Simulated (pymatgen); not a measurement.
# Mn₂In₂Se₅ seen with X-rays and with neutrons

Mn₂In₂Se₅ (space group R3̄m, No. 166); a = 4.066 Å and c = 49.176 Å (computed by DFT). The two patterns below are simulations from the same structure, for Cu Kα radiation (1.5418 Å) and neutrons of 1.225 Å (without magnetic scattering). The axis d doesn’t depend on the wavelength, so lines of the same planes stand at the same place.

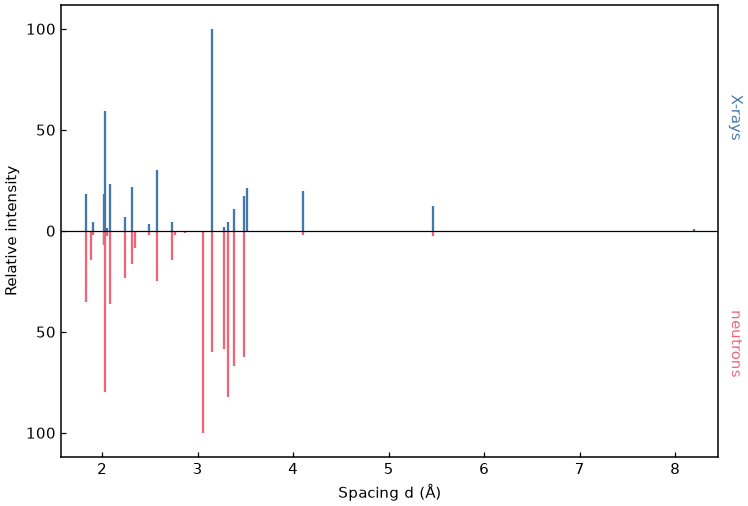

In the range that both cover, (107) (d = 3.148 Å) is the strongest line with X-rays and (018) (d = 3.055 Å) with neutrons. (015) goes from 4 % with X-rays to 83 % with neutrons. (107) goes from 100 % with X-rays to 60 % with neutrons. X-rays scatter from electrons, so In with 49 of them outweighs Mn with 25, and the atoms' scattering falls off towards small d. Neutrons scatter from nuclei, without such a fall-off, and with scattering lengths that have nothing to do with the number of electrons: 4.1 fm for In, 8.0 fm for Se and −3.7 fm for Mn. The negative sign of Mn means a phase opposite to that of the other nuclei. The X-ray pattern was computed with B factors of 0.8 to 1.2 Å², the neutron pattern with the atoms at rest. Both patterns are scaled to their strongest line in the range shown, and some weak lines are left out. Whether Mn₂In₂Se₅ takes this structure at room conditions isn't tested here.

Measured cost of the runs behind these results (pymatgen, Mn2In2Se5), all on 1 thread of Arm Neoverse N1, shared host:

| run | wall time |
| --- | --- |
| X-ray powder pattern | 2.7 s |
| neutron powder pattern | 2.7 s |
